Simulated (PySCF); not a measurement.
# (CH3)2CHCHF2: NMR shifts

Aim: predict the NMR shifts of (CH3)2CHCHF2 (`CC(C)C(F)F`).

The runs use PySCF 2.14.0, with density-fitted response routines of our own; the level of theory stands in each step. All values are computed, except where a source is named. Atoms are numbered from 0 throughout.

**What was measured.**

From G. Saielli, R. Bini, A. Bagno, Computational 19F NMR. 2. Organic compounds, RSC Adv. 2014, ESI (exp. from Berger-Braun-Kalinowski 1994 and Everett 1995): ¹⁹F shift of F4, F5 against CFCl3 (phase not stated) -126.7 ppm.

How close the calculation comes is told below.

### Step 1. The starting structure

14 atoms, charge 0, multiplicity 1; geometry from: GFN2-xTB.

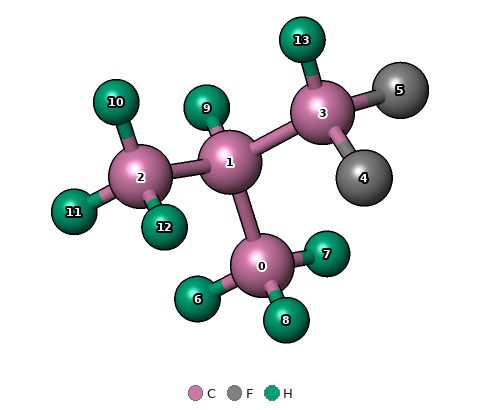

The starting geometry (carbon pink, fluorine grey, hydrogen teal), atoms numbered.

### Step 2. NMR shieldings: PBE0/pcSseg-1

The job: settings as JSON, then the geometry in Å.

```
{"job": {"kind": "nmr", "xc": "PBE0", "basis": "pcSseg-1"}, "charge": 0, "multiplicity": 1}
C      1.402913    -0.297068     0.215481
C      0.014075    -0.155306    -0.403988
C     -1.011979    -1.028001     0.313638
C     -0.435860     1.303656    -0.355514
F     -0.404968     1.792076     0.908721
F      0.391916     2.095619    -1.083046
H      1.742761    -1.326130     0.137359
H      2.113743     0.345228    -0.298596
H      1.375483    -0.016016     1.265670
H      0.057466    -0.430147    -1.463270
H     -1.989668    -0.946655    -0.155958
H     -0.699964    -2.068341     0.284220
H     -1.099355    -0.722737     1.353663
H     -1.457242     1.453349    -0.740546
```

Level: GIAO PBE0/pcSseg-1 NMR shielding, non-relativistic, gas phase.

What it wrote:

```text
coarse grid: 11480 points
cycle   1  E = -356.3862177797  dE =  5.620e-01  |g| = 6.968e-01  |ddm| = 3.014e+00
cycle   2  E = -356.3254435075  dE =  6.077e-02  |g| = 9.567e-01  |ddm| = 9.253e-01
cycle   3  E = -356.4727886526  dE = -1.473e-01  |g| = 6.106e-02  |ddm| = 5.405e-01
cycle   4  E = -356.4733736760  dE = -5.850e-04  |g| = 3.035e-02  |ddm| = 6.098e-02
cycle   5  E = -356.4735786558  dE = -2.050e-04  |g| = 4.094e-03  |ddm| = 2.623e-02
cycle   6  E = -356.4735821295  dE = -3.474e-06  |g| = 1.093e-03  |ddm| = 4.174e-03
final grid: 111016 points
cycle   7  E = -356.5217854115  dE = -4.156e-05  |g| = 8.477e-03  |ddm| = 2.498e-02
cycle   8  E = -356.5217764724  dE =  8.939e-06  |g| = 1.097e-02  |ddm| = 1.480e-02
cycle   9  E = -356.5218024586  dE = -2.599e-05  |g| = 9.466e-04  |ddm| = 7.992e-03
cycle  10  E = -356.5218025959  dE = -1.373e-07  |g| = 2.281e-04  |ddm| = 7.378e-04
cycle  11  E = -356.5218026039  dE = -7.975e-09  |g| = 5.179e-05  |ddm| = 1.534e-04
cycle  12  E = -356.5218026044  dE = -5.430e-10  |g| = 1.488e-05  |ddm| = 4.577e-05
converged SCF energy = -356.5218026044

GIAO shielding tensors (ppm)
atom      isotropic    diamagn.    paramagn.     s11        s22        s33       span
  0 C      173.040     247.240     -74.201    163.586    165.938    189.594     26.008
  1 C      149.433     248.493     -99.060    140.102    146.818    161.378     21.276
  2 C      168.425     248.072     -79.647    154.883    161.623    188.770     33.887
  3 C       62.126     240.080    -177.954     42.181     68.416     75.780     33.599
  4 F      331.941     474.339    -142.397    233.344    345.070    417.410    184.065
  5 F      310.937     472.929    -161.993    201.099    333.050    398.661    197.561
  6 H       30.932      30.080       0.852     26.471     28.730     37.594     11.123
  7 H       30.209      29.666       0.543     25.023     28.642     36.961     11.938
  8 H       30.616      30.304       0.312     26.642     29.265     35.942      9.300
  9 H       29.917      31.856      -1.939     26.457     28.163     35.130      8.673
 10 H       30.662      30.080       0.582     26.298     27.853     37.835     11.537
 11 H       30.700      30.125       0.575     26.289     28.590     37.221     10.931
 12 H       30.707      30.446       0.261     26.734     29.545     35.842      9.108
 13 H       25.666      28.886      -3.219     23.086     24.742     29.171      6.085
```

Wall time 17 s (1 thread, shared host).

The references, computed at this level on geometries of the same kind, shield at (ppm): ¹H TMS 31.72, ¹³C TMS 186.9, ¹⁹F CFCl3 170.9. Their shielding less the atom's gives the shift. The references are single molecules in the gas phase, so shifts against H2O, NH3, PH3, H3PO4 or CFCl3 are not on the usual liquid scales and can be off by tens of ppm. Atoms listed in one row are averaged.

| atoms | environment | σ (ppm) | δ (ppm) | δ scaled to CDCl3 | measured |
| --- | --- | --- | --- | --- | --- |
| C3 | sp3 CH bonded to 2 F | 62.1 | 124.8 | 119.9 | – |
| C1 | sp3 CH | 149.4 | 37.5 | 34.7 | – |
| C0, C2 | methyl carbon | 170.7 | 16.2 | 13.9 | – |
| H13 | hydrogen on an sp3 CH bonded to 2 F | 25.67 | 6.05 | 5.81 | – |
| H9 | hydrogen on an sp3 CH | 29.92 | 1.80 | 1.80 | – |
| H6, H7, H8, H10, H11, H12 | hydrogen on a methyl carbon | 30.64 | 1.08 | 1.12 | – |
| F4, F5 | fluorine of a CF2 group | 321.4 | -150.5 | – | -126.7 |

The scaled column applies a straight-line fit of computed shieldings to shifts measured in CDCl3, and one for carbons that bear F (root-mean-square error 0.16 ppm for H, 1.9 ppm for C).

Sources of the measured values: G. Saielli, R. Bini, A. Bagno, Computational 19F NMR. 2. Organic compounds, RSC Adv. 2014, ESI (exp. from Berger-Braun-Kalinowski 1994 and Everett 1995), against CFCl3.

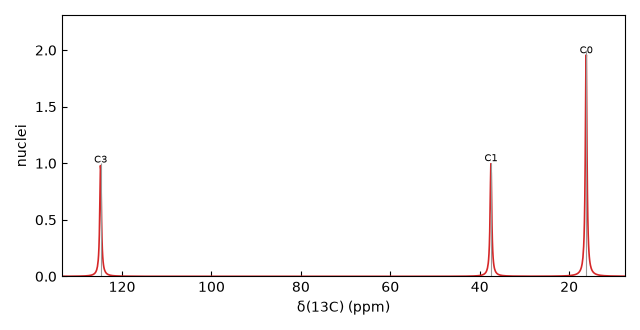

¹³C lines at the computed shifts, without couplings. Lines are broadened to a width of 0.43 ppm (Lorentzian).

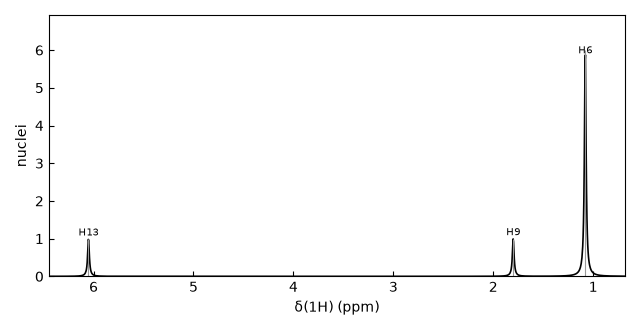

¹H lines at the computed shifts, without couplings. Lines are broadened to a width of 0.02 ppm (Lorentzian).

The run also stored atomic charges by several schemes (e):

| atoms | Mulliken | IAO | Hirshfeld | ESP fit |
| --- | --- | --- | --- | --- |
| C0, C2 | -0.23 | -0.42 | -0.12 | -0.49 |
| C1 | -0.42 | -0.13 | -0.04 | 0.30 |
| C3 | 0.55 | 0.45 | 0.15 | 0.20 |
| F4, F5 | -0.31 | -0.31 | -0.10 | -0.20 |

Hirshfeld charges:

C0 -0.12; C1 -0.04; C2 -0.12; C3 0.15; F4 -0.10; F5 -0.11; H6 0.04; H7 0.04; H8 0.04; H9 0.04; H10 0.04; H11 0.05; H12 0.04; H13 0.04

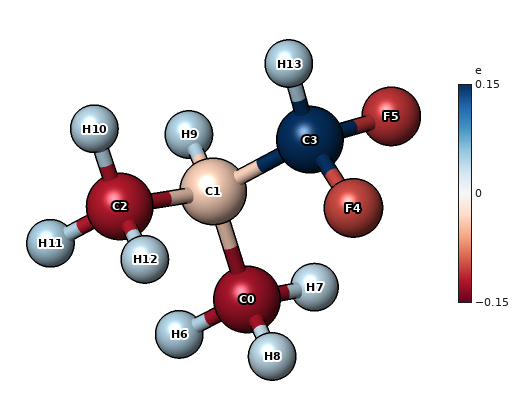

Hirshfeld charges, as colours on the atoms.

Mayer bond orders: C0–C1 1.01, C1–C2 1.02, C1–C3 0.98, C3–F4 0.94, C3–F5 0.95.

### Step 3. Outcome

| quantity | value |
| --- | --- |
| ¹³C shifts against TMS (PBE0/pcSseg-1, means over atoms taken as alike) | 124.8, 37.5, 16.2 ppm |
| ¹H shifts against TMS (PBE0/pcSseg-1, means over atoms taken as alike) | 6.05, 1.80, 1.08 ppm |
| ¹⁹F shifts against CFCl3 (PBE0/pcSseg-1, means over atoms taken as alike) | -150.5 ppm |
| measured, and computed on the same scale | F4 δ -126.7, -150.5 ppm |

The most deshielded hydrogen is H13 (hydrogen on an sp3 CH bonded to 2 F), at 6.05 ppm: its carbon carries F, an electronegative neighbour. At PBE0/pcSseg-1: Shielding is most anisotropic at F4, F5 (span 191 ppm, paramagnetic term -152 ppm). The one measured ¹⁹F shift is missed by -23.8 ppm (computed less measured, unscaled). Vibration, temperature and solvent are missing from the calculation, and it holds one conformer, so part of the miss against the measured shifts is not the functional's.
